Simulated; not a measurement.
# An interface of Fe on GaAs

Aim: for GaAs, strain Fe to the base's plane, then build the interface, and read its line-up and energy.

Program: an electronic-structure code. Level of theory: DFT r2SCAN, scalar-relativistic, plane waves, PAW. These are calculated values, not measurements.

1 further run of the same task is left out (set aside as unsound or not needed).

### 1 Starting point

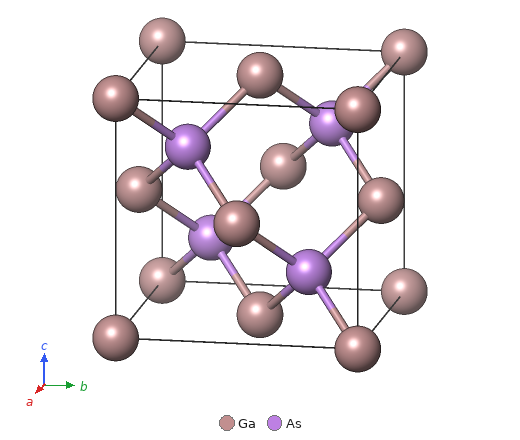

The starting structure, seen slightly off an axis (gallium pink, arsenic purple). Atoms on the faces are drawn again on the opposite ones. The cell drawn here is the conventional one.

As a file:

```cif
data_structure
_symmetry_space_group_name_H-M 'F-43m'
_symmetry_Int_Tables_number 216
_cell_length_a 5.6661
_cell_length_b 5.6661
_cell_length_c 5.6661
_cell_angle_alpha 90.000
_cell_angle_beta 90.000
_cell_angle_gamma 90.000
_cell_volume 181.91
loop_
_atom_site_label
_atom_site_type_symbol
_atom_site_symmetry_multiplicity
_atom_site_Wyckoff_symbol
_atom_site_fract_x
_atom_site_fract_y
_atom_site_fract_z
_atom_site_occupancy
Ga1 Ga 4 a 0.00000 0.00000 0.00000 1
As1 As 4 c 0.25000 0.25000 0.25000 1
```

It goes back to an entry of the Materials Project.

This cell was relaxed beforehand with the same method: volume 22.74 Å³/atom, gap on the mesh 0.96 eV.

### 2 Band edges and mean potential of the bulk

Contents of input.yaml:

```yaml
crystal:
  lattice:
    - [0.0, 2.8330607998, 2.8330607998]
    - [2.8330607998, 0.0, 2.8330607998]
    - [2.8330607998, 2.8330607998, 0.0]
  atoms:
    - { symbol: Ga, position: [0.0, 0.0, 0.0] }
    - { symbol: As, position: [0.75, 0.75, 0.75] }
basis:
  ecutwfc: 500
kpoints:
  mp_grid: { grid: [8, 8, 8] }
  band_path: { path: [VBM, CBM], npoints: 2 }
hamiltonian:
  xc: r2scan
scf:
  occupations: { method: gaussian, width: 0.02 }
output:
  forces: true
  stress: true
  eigenvalues: true
```

The run is started by

```sh
$ dft run input.yaml --threads 8 --pin off --max-ram 20480MiB --backend cpu --events-out ev --progress --plain --runs-dir out
```

The log of the run, cut to the lines that bear on the results:

```text
Warning: RAYON_NUM_THREADS=8 ignored (pool sized by the plan → 8); use --threads N
[...]
Pseudopotentials: kind: paw
Pseudopotential: Ga, paw, valence charge 13, recommended cutoff 500 eV (meta_gga), Ga.paw
Pseudopotential: As, paw, valence charge 15, recommended cutoff 500 eV (meta_gga), As.paw
Functional definition: r2SCAN
[...]
Crystal: 2 atoms, lattice volume = 45.478 Å³
Basis set: ecut = 500 eV, 1139 PW (Γ), exchange–correlation on 120×120×120 points (64 copies of the dense FFT grid, shifted against one another)
Bands: 18, of which v1, the nominal top of the filled ones, is band 14 counted from 1 (13 counted from 0)
Symmetry: 24 space group operations
[...]
NSCF: frozen V_eff on 2 k-points
NSCF: frozen V_eff on 2 k-points
NSCF: frozen V_eff on 3 k-points
SCF converged after 6 iterations
Free energy (F): -8655.754429 eV
[...]
E sigma→0 (E₀):  -8655.754429 eV
Fermi energy:    8.329932 eV
[...]
--- Forces (eV/Å), atoms counted from 1 ---
  atom   1  Ga    -0.00000000     0.00000000    -0.00000000
  atom   2  As     0.00000000    -0.00000000    -0.00000000
[...]
--- Stress (GPa, compression-positive) ---
        0.013305       0.000000      -0.000000
       -0.000000       0.013305       0.000000
       -0.000000       0.000000       0.013305
  P = ⅓ Tr σ = 0.0133 GPa (0.133 kbar)
--- Band table (eV; the first three rows and the last of 29) ---
  k-point 0: bands = ["-27.9325", "-27.9325", "-27.9325", "-27.9201", "-27.9201", "-7.3715", "-7.3715", "-7.3715", "-7.2841", "-7.2841", "-5.3113", "7.8484", "7.8484", "7.8484", "8.8110", "11.8962", "11.8962", "11.8962"]
[...]
```

Run time: 21 s. Hardware: 8 threads of Intel Xeon at 2.50GHz (Skylake/Cascade Lake), shared host; peak memory 0.52 GiB.

### 3 Changed: dr2_threshold 1.0e-11

Edit input.yaml of step 2 so:

```diff
@@ -12,3 +12,2 @@
   mp_grid: { grid: [8, 8, 8] }
-  band_path: { path: [VBM, CBM], npoints: 2 }
 hamiltonian:
@@ -17,5 +16,6 @@
   occupations: { method: gaussian, width: 0.02 }
+  convergence: { dr2_threshold: 1.0e-11 }
 output:
   forces: true
+  eigenvalues: true
   stress: true
-  eigenvalues: true
```

The run is started by

```sh
$ dft run input.yaml --threads 8 --pin off --max-ram 20480MiB --backend cpu --events-out ev --progress --plain --runs-dir out
```

The log of the run, cut to the lines that bear on the results:

```text
Warning: RAYON_NUM_THREADS=8 ignored (pool sized by the plan → 8); use --threads N
[...]
[... 4 set-up lines as earlier in the session ...]
[...]
Crystal: 2 atoms, lattice volume = 45.478 Å³
[...]
  atom   2  As     0.00000000     0.00000000     0.00000000
[...]
--- Stress (GPa, compression-positive) ---
        0.013281       0.000000      -0.000000
        0.000000       0.013281       0.000000
       -0.000000       0.000000       0.013281
  P = ⅓ Tr σ = 0.0133 GPa (0.133 kbar)
--- Band table (eV; the first three rows and the last of 29) ---
  k-point 0: bands = ["-27.9323", "-27.9323", "-27.9323", "-27.9199", "-27.9199", "-7.3718", "-7.3718", "-7.3718", "-7.2844", "-7.2844", "-5.3112", "7.8485", "7.8485", "7.8485", "8.8111", "11.8962", "11.8962", "11.8962"]
[...]
```

Wall time 6.9 s (8 threads of Intel Xeon at 2.50GHz (Skylake/Cascade Lake), shared host); peak memory 0.53 GiB.

| run | ending | energy change | pressure (GPa) | gap (eV) | force (eV/Å) | cycles | time |
| --- | --- | --- | --- | --- | --- | --- | --- |
| step 2 | converged | 0 | 0.0 | 0.96 | 0.00 | 6 | 21 s |
| variant | converged | 0.0 meV/atom | 0.0 | 0.96 | 0.00 | 9 | 6.9 s |

Same state: the changed convergence setting leaves the energy within 0.5 meV/atom.

This run fixes the bulk's energy and where its band edges lie against its mean electrostatic potential. Its energy with the smearing taken to zero: -4327.8772 eV/atom.

### 4 The film's bulk on the base's lattice

The (111) plane of Fe is fitted to the (111) plane of GaAs, a strain of -1.2 % along x and -1.2 % along y; the third vector and the atoms relax.

Contents of input.yaml:

```yaml
crystal:
  lattice:
    - [4.0065530061, 0.0, 0.0]
    - [-2.0032765031, 3.4697766849, 0.0]
    - [-2.0032765031, 1.1565922283, 0.8391349382]
  atoms:
    - { symbol: Fe, position: [0.0, 0.0, 0.0], spin: 3.09 }
basis:
  ecutwfc: 500
kpoints:
  mp_grid: { grid: [9, 9, 40] }
hamiltonian:
  xc: r2scan
scf:
  occupations: { method: gaussian, width: 0.1 }
output:
  forces: true
  stress: true
  eigenvalues: true
  populations: true
magnetization:
  spin_polarized: true
relax:
  adjacent_minimum: "off"
  f_tol: 0.01
  max_steps: 50
  cell: { fix: [a, b, gamma], stress_tol: 0.1 }
```

The run is started by

```sh
$ dft run input.yaml --threads 8 --pin off --max-ram 20480MiB --backend cpu --events-out ev --progress --plain --runs-dir out
```

The log of the run:

```text
Warning: crystal.symmetry: narrowed to the stabiliser of the k-point mesh — unitary ops 12 → 4; excluded 8 operations that carry a point of the 9×9×40 mesh (shift [0, 0, 0]) off the mesh (the run samples exactly the mesh kpoints.mp_grid names, as under crystal.symmetry.detect: false, and its converged state has the mesh's symmetry, not the crystal's; ε∞, the Born charges and the force constants of a linear response (`dielectric:` by the response, `phonons.method: dfpt`) are averaged over those of the crystal's operations that the state keeps within a tolerance, where `mesh_tensors`, `unaveraged_element` or `gamma_mean_max_change_ev_ang2` stands beside them; a row that `dielectric.field_direction` solves alone is averaged likewise, with nothing beside; a Γ-centred mesh of equal divisions is mapped onto itself by every operation and keeps the whole group, as does a half-shifted one under kpoints.further_shifts: images)
Warning: RAYON_NUM_THREADS=8 ignored (pool sized by the plan → 8); use --threads N
basis.fft_grid_basis auto: the FFT boxes are laid along the combinations [[1, 0, 1], [0, 1, -1], [0, 0, 1]] of the cell's own vectors, 2.461, 2.461 and 2.461 Å long. The dense box has 18×18×18 points. Along the cell's own vectors, as sized, it would have 30×30×18, 2.78 times as many. basis.fft_grid_basis: typed keeps the cell's own vectors: state it where this run's energies or levels are differenced outside the engine with another run's, or held beside a run that keeps those vectors.
Engine: dft, x86_64-unknown-linux-gnu
[... 1 set-up line as earlier in the session ...]
Pseudopotential: Fe, paw, valence charge 16, recommended cutoff 500 eV (meta_gga), Fe.paw
[... 1 set-up line as earlier in the session ...]
  parameter k0 = 0.174
  parameter k1 = 0.065
  parameter a1 = 4.9479
  exchange = r2scan_x(k0 = k0, k1 = k1, a1 = a1)
  correlation = r2scan_c
Crystal: 1 atoms, lattice volume = 11.666 Å³
Basis set: ecut = 500 eV, 321 PW (Γ), FFT grids on a1+a3, a2−a3, a3, exchange–correlation on 72×72×72 points (64 copies of the dense FFT grid, shifted against one another)
Bands: 14, of which v1, the nominal top of the filled ones, is band 8 counted from 1 (7 counted from 0)
Symmetry: 4 space group operations
k-points: 905 of 3240
Non-local potential: Fe, projectors of the file, l = 0: 3, l = 1: 2, l = 2: 3, l = 3: 1
PAW form: soft (Blöchl's): semilocal exchange-correlation on the pseudo side does not see the compensation charge
PAW frozen core: Fe, regenerated for the run's functional (the file was generated under x = pbe(κ = 0.804, μ = 0.2195149727645171), c = pbe(β = 0.06672455060314922))
PAW one-centre angular grid: Fe, 590 points (default); XC on 160 Gauss nodes
Initial density: superposition of atomic densities (chi_scale 0.1, normalization cell)
Starting moments: Σ|m| = 3.09 μB on 1 of 1 site
Initial wavefunctions: pseudopotential atomic-orbital guess
Functional: x = r2scan, c = r2scan; τ floored in thin density (d = 2e-4 eV/Å³)
SCF iter   1: F=—  HF=-4485.582923 eV  |F-HF|=—  |Δ(HF+E_count)|=         —  Δρ=8.07e-2 (↑3.68e-2 ↓8.07e-2)  dr2=1.02e0  dr2_τ=5.39e-3  dr2_m=8.01e-2  M=2.796 μB ∫|m|=2.890 μB  β_m=1.00  ethr=3.10e-3  ⟨swp⟩=4.7  Hψ=122009  notcnv=0
Mixer restart at iter 1: flushing history
preconditioner: auto → none  [metal: Δε(μ)=0.000 eV  Ē_g=15.399 eV  σ=0.100 eV  W_gap=0.00  n_scr=0 (ndim 8)  ℏωp=30.8 eV  f_vac=0.000  D(μ)=0.78/eV (n_scr^D=12)]
SCF iter   2: F=—  HF=-4485.398785 eV  |F-HF|=—  |Δ(HF+E_count)|=   1.84e-1  Δρ=2.70e-2 (↑2.70e-2 ↓1.42e-2)  dr2=1.71e-2  dr2_τ=3.00e-3  dr2_m=3.72e-2  M=2.741 μB ∫|m|=2.983 μB  β_m=1.00  ethr=3.10e-3  ⟨swp⟩=3.1  Hψ=59879  notcnv=0  defer=2262  κ⁻¹=1.0e0(r=1)
SCF iter   3: F=—  HF=-4485.572903 eV  |F-HF|=—  |Δ(HF+E_count)|=         —  Δρ=7.41e-3 (↑7.17e-3 ↓7.41e-3)  dr2=6.13e-3  dr2_τ=2.96e-4  dr2_m=6.76e-4  M=2.701 μB ∫|m|=2.983 μB  β_m=1.00  ethr=1.07e-4  ⟨swp⟩=2.4  Hψ=49446  notcnv=0  defer=2269
Mixer restart at iter 3: flushing history
SCF iter   4: F=—  HF=-4485.707190 eV  |F-HF|=—  |Δ(HF+E_count)|=   1.34e-1  Δρ=5.95e-3 (↑5.03e-3 ↓5.95e-3)  dr2=4.60e-3  dr2_τ=1.99e-4  dr2_m=8.84e-5  M=2.684 μB ∫|m|=2.984 μB  β_m=1.00  ethr=3.83e-5  ⟨swp⟩=2.0  Hψ=49016  notcnv=0  defer=2254  κ⁻¹=1.0e0(r=1)
SCF iter   5: F=—  HF=-4485.821577 eV  |F-HF|=—  |Δ(HF+E_count)|=   1.14e-1  Δρ=4.27e-3 (↑3.12e-3 ↓4.27e-3)  dr2=2.63e-3  dr2_τ=8.97e-5  dr2_m=1.01e-4  M=2.669 μB ∫|m|=2.980 μB  β_m=1.00  ethr=2.88e-5  ⟨swp⟩=2.1  Hψ=48364  notcnv=0  defer=2250  κ⁻¹=1.1e-1(r=2)
SCF iter   6: F=—  HF=-4485.887843 eV  |F-HF|=—  |Δ(HF+E_count)|=   6.63e-2  Δρ=1.71e-3 (↑1.47e-3 ↓1.71e-3)  dr2=7.82e-4  dr2_τ=5.45e-6  dr2_m=2.65e-5  M=2.648 μB ∫|m|=2.964 μB  β_m=1.00  ethr=1.65e-5  ⟨swp⟩=2.0  Hψ=49499  notcnv=0  defer=2245  κ⁻¹=8.9e-3(r=3)
SCF iter   7: F=—  HF=-4485.890283 eV  |F-HF|=—  |Δ(HF+E_count)|=   2.44e-3  Δρ=7.36e-4 (↑6.10e-4 ↓7.36e-4)  dr2=6.54e-5  dr2_τ=3.11e-6  dr2_m=1.57e-5  M=2.639 μB ∫|m|=2.958 μB  β_m=1.00  ethr=4.89e-6  ⟨swp⟩=2.0  Hψ=45787  notcnv=0  defer=2243  κ⁻¹=8.2e-3(r=4)
SCF iter   8: F=—  HF=-4485.890933 eV  |F-HF|=—  |Δ(HF+E_count)|=   6.50e-4  Δρ=2.71e-4 (↑2.31e-4 ↓2.71e-4)  dr2=9.26e-6  dr2_τ=1.23e-7  dr2_m=7.65e-7  M=2.641 μB ∫|m|=2.960 μB  β_m=1.00  ethr=4.09e-7  ⟨swp⟩=2.0  Hψ=44146  notcnv=0  defer=2235  κ⁻¹=6.0e-3(r=5)
SCF iter   9: F=—  HF=-4485.891164 eV  |F-HF|=—  |Δ(HF+E_count)|=   2.31e-4  Δρ=9.15e-5 (↑7.88e-5 ↓9.15e-5)  dr2=9.86e-7  dr2_τ=2.94e-8  dr2_m=6.78e-8  M=2.639 μB ∫|m|=2.959 μB  β_m=1.00  ethr=5.79e-8  ⟨swp⟩=2.0  Hψ=40155  notcnv=0  defer=2235  κ⁻¹=7.9e-5(r=6)
SCF iter  10: F=—  HF=-4485.891181 eV  |F-HF|=—  |Δ(HF+E_count)|=   1.73e-5  Δρ=6.30e-5 (↑6.30e-5 ↓4.83e-5)  dr2=1.93e-7  dr2_τ=5.58e-9  dr2_m=1.67e-7  M=2.639 μB ∫|m|=2.959 μB  β_m=1.00  ethr=6.16e-9  ⟨swp⟩=2.0  Hψ=39760  notcnv=0  defer=2235  κ⁻¹=1.8e-5(r=7)
SCF iter  11: F=—  HF=-4485.891183 eV  |F-HF|=—  |Δ(HF+E_count)|=   1.79e-6  Δρ=3.25e-5 (↑3.25e-5 ↓2.95e-5)  dr2=1.11e-7  dr2_τ=2.35e-9  dr2_m=1.90e-8  M=2.639 μB ∫|m|=2.959 μB  β_m=1.00  ethr=1.20e-9  ⟨swp⟩=2.0  Hψ=39584  notcnv=0  defer=2235  κ⁻¹=1.3e-5(r=8)
SCF iter  12: F=—  HF=-4485.891184 eV  |F-HF|=—  |Δ(HF+E_count)|=   1.16e-6  Δρ=1.06e-5 (↑1.06e-5 ↓9.45e-6)  dr2=1.22e-8  dr2_τ=1.97e-10  dr2_m=1.19e-9  M=2.639 μB ∫|m|=2.958 μB  β_m=1.00  ethr=6.97e-10  ⟨swp⟩=2.0  Hψ=39905  notcnv=0  defer=2235  κ⁻¹=4.4e-7(r=8)
SCF iter  13: F=—  HF=-4485.891184 eV  |F-HF|=—  |Δ(HF+E_count)|=   4.05e-8  Δρ=8.05e-6 (↑8.05e-6 ↓5.40e-6)  dr2=2.48e-9  dr2_τ=8.98e-11  dr2_m=2.40e-9  M=2.639 μB ∫|m|=2.958 μB  β_m=1.00  ethr=7.63e-11  ⟨swp⟩=2.3  Hψ=38221  notcnv=0  defer=2235  κ⁻¹=6.9e-7(r=8)
SCF iter  14: F=-4485.891184 eV  HF=-4485.891184 eV  |F-HF|=2.33e-9  |Δ(HF+E_count)|=   8.10e-8  Δρ=3.13e-6 (↑3.13e-6 ↓2.62e-6)  dr2=2.48e-9  dr2_τ=8.13e-12  dr2_m=1.55e-11  M=2.639 μB ∫|m|=2.958 μB  ethr=1.55e-11  ⟨swp⟩=5.3  Hψ=102306  notcnv=0
SCF 1 converged in 14 iterations: F = -4485.891184 eV  dr2 = 2.48e-9
relax step   1: F+E_penalty+E_count = -4485.89118431 eV  Δ(F+E_penalty+E_count) = +0.000e0 eV  max|allowed force component| = 0.000e0 eV/Å  Δτ_max = 0.0000 Å  P = +1.709 GPa  Ω = 11.666 Å³  fix = [a, b, gamma]  reactions: a +3.439, b +3.439 GPa; gamma -1.945 GPa/rad  (14 SCF iters, dr2 threshold 1.00e-7 eV, accepted)
[... 15 lines left out ...]
relax step   2: F+E_penalty+E_count = -4485.89149063 eV  Δ(F+E_penalty+E_count) = -3.063e-4 eV  max|allowed force component| = 0.000e0 eV/Å  Δτ_max = 0.0000 Å  P = +2.257 GPa  Ω = 11.633 Å³  energy of the carried Pulay correction = +4.336e-5 eV  fix = [a, b, gamma]  reactions: a +3.796, b +3.796 GPa; gamma -2.142 GPa/rad  (8 SCF iters, dr2 threshold 1.00e-7 eV, accepted)
[... 12 lines left out ...]
relax step   3: F+E_penalty+E_count = -4485.89160309 eV  Δ(F+E_penalty+E_count) = -1.125e-4 eV  max|allowed force component| = 0.000e0 eV/Å  Δτ_max = 0.0000 Å  P = +2.750 GPa  Ω = 11.604 Å³  energy of the carried Pulay correction = +8.192e-5 eV  fix = [a, b, gamma]  reactions: a +4.117, b +4.117 GPa; gamma -2.311 GPa/rad  (8 SCF iters, dr2 threshold 1.00e-7 eV, accepted)
[... 14 lines left out ...]
relax step   4: F+E_penalty+E_count = -4485.89152146 eV  Δ(F+E_penalty+E_count) = +8.163e-5 eV  max|allowed force component| = 0.000e0 eV/Å  Δτ_max = 0.0000 Å  P = +2.743 GPa  Ω = 11.604 Å³  fix = [a, b, gamma]  reactions: a +4.112, b +4.112 GPa; gamma -2.308 GPa/rad  stress off target by 8.32e-3 GPa on what of the cell is left free  SCF on the basis re-selected at this cell (its energy is not comparable with the rows above)  (10 SCF iters)
basis re-selected at this cell: Δ(F+E_penalty+E_count) = +8.163e-5 eV, ΔP = -0.007 GPa vs the last step (what re-selecting the basis moved, of the pressure what is left beyond the Pulay correction that the steps carried, after the strain that the cell walked since its last selection, with what the two solves' SCF thresholds leave and, on support functions, any second-order correction that the steps lacked; it is no measure of the basis error at this ecutwfc). This SCF's stress stands 8.32e-3 GPa from its target on what of the cell is left free (relax.cell.stress_tol is 1.00e-1 GPa) and its largest allowed force component is 0.00e0 eV/Å (relax.f_tol is 1.00e-2 eV/Å): within both
SCF converged after 10 iterations
Stability not checked: this state was not tested for a lower state beside it, because the mixer in use, unlike msr1, does not test its closes by its own steps (another_mixer; see scf.mixing.algorithm and scf.lower_state_search)
Magnetization: 2.6356 μB (9.3178 up, 6.6822 down)
Absolute magnetization: 2.9541 μB (∫|ρ↑−ρ↓|, with the PAW one-centre terms)
Spin contamination: 0.1187 ħ² per cell (⟨S²⟩ above its minimum at these occupations)
Per-site moments (μB) at R_I (Å): [(2.7860822147926037, 1.0141421423610761)]
Free energy (F): -4485.891521 eV
Harris-Foulkes:  -4485.891521 eV  (|F-HF|=1.82e-12)
Internal energy: -4485.888305 eV  (E = F + TS)
E sigma→0 (E₀):  -4485.889913 eV
Entropy (-TS):   -0.003217 eV (-3.217 meV/atom)
Fermi energy:    18.010680 eV
--- Per-component energies (eV) ---
  E_band       = -240.257752
  E_kinetic    = 349.050263
  E_local      = -2093.338779  (includes V_loc(G=0)·N_el)
  E_nonlocal   = 223.170654
  E_hartree    = 879.265440
  E_xc         = -113.032080
  E_vxc        = -167.790168  (∫ρ·V_xc dr)
  E_paw        = -1379.282098  (= ΣΔE_a)
  E_vpaw       = -321.953325  (= ΣTr[D̂ρ^β])
  E_aug_tail   = 0.000258  (compensation charges beyond the density's cutoff)
  E_vtau       = 12.072539  (kinetic-family band-sum trace: ∫τ·v_τ [+ j·A + Jᵃ·Aᵃ] dr)
  E_ewald      = -2351.432488
  E_core_change = -0.289475  (= ΣΔE_core)
  E_smearing   = -0.003217  (= −TS)
  E_closure    = 0.000000  (closes the sum)
  Σ components = -4485.891521   (vs F -4485.891521, Δ=0.00e0)
--- Forces (eV/Å), atoms counted from 1 ---
  atom   1  Fe     0.00000000     0.00000000     0.00000000
  max |Σ_I F_I| component: 0.00e0 eV/Å
--- Stress (GPa, compression-positive) ---
        4.140931      -0.049568       0.006322
       -0.049568       4.083695      -0.003650
        0.006320      -0.003649       0.004618
  P = ⅓ Tr σ = 2.7431 GPa (27.431 kbar)
--- Band table (eV; the first three rows and the last of 1810) ---
  k-point 0 ↑: bands = ["-74.1032", "-38.6024", "-38.5460", "-38.5430", "9.3772", "14.9267", "14.9283", "15.0437", "16.2034", "16.2060", "42.8721", "42.8925", "43.4687", "48.4716"]
  k-point 1 ↑: bands = ["-74.1008", "-38.6163", "-38.5479", "-38.5449", "9.5310", "14.8973", "14.8990", "15.1323", "16.1918", "16.1942", "42.1184", "42.1385", "43.6053", "47.6620"]
  k-point 2 ↑: bands = ["-74.0941", "-38.6551", "-38.5536", "-38.5505", "9.9807", "14.8056", "14.8077", "15.3968", "16.1710", "16.1728", "40.3570", "40.3761", "44.0152", "44.6935"]
  k-point 904 ↓: bands = ["-69.7210", "-34.7045", "-34.4827", "-34.3049", "15.1527", "16.9543", "17.1655", "20.3368", "21.0153", "23.1461", "27.4725", "32.1848", "39.3585", "44.3521"]
--- Relaxed structure (3 steps of the walk, 3 accepted, 1 SCFs on fresh bases) ---
  F+E_penalty+E_count = -4485.89152146 eV   max|allowed force component| = 0.000e0 eV/Å   (the final SCF, on the basis selected at the relaxed cell)
  cell:  # Å, volume = 11.6042 Å³
    - [4.006552743963151, 1.513764683713211e-7, 0.0014493341597295447]
    - [-2.003276240935694, 3.4697765335337296, -0.0014493341199408236]
    - [-2.002972778890558, 1.156416873043153, 0.8337578487821407]
  atoms:
    - { symbol: Fe, position: [0.0, 0.0, 0.0] }
--- Löwdin populations: 1 site ---
  site symbol       q [e]    m [muB]
     0     Fe     15.7373     2.7872
  spilling = 0.016418 (of n_electrons = 16.000000)
```

Wall time 2.8 min (8 threads of Intel Xeon at 2.50GHz (Skylake/Cascade Lake), shared host); peak memory 0.79 GiB.

The steps of the relaxation:

```csv
step,E - E(step 1) (eV/cell),largest force component (eV/Å),pressure (GPa),volume (Å³)
1,0.0000,0.0000,1.71,11.67
2,-0.0003,0.0000,2.26,11.63
3,-0.0004,0.0000,2.75,11.60
4,-0.0003,0.0000,2.74,11.60
```

Step 1 is the start. Step 4 repeats the geometry before it on a plane-wave basis chosen anew for that cell, so its energy need not be comparable with the rows above.

Lengths and angles in the start's conventional setting:

|  | before | after | change |
| --- | --- | --- | --- |
| a (Å) | 4.007 | 4.007 | 0.0 % |
| b (Å) | 4.007 | 4.007 | 0.0 % |
| c (Å) | 2.517 | 2.504 | -0.5 % |
| α (°) | 90.00 | 90.04 | 0.0 % |
| β (°) | 90.00 | 89.96 | 0.0 % |
| volume (Å³/atom) | 11.67 | 11.60 | -0.5 % |
| shortest distance (Å) | 2.461 | 2.459 | -0.1 % |
| space group (0.01 Å) | R-3m | R-3m | same |

[end of part 1 of 3]
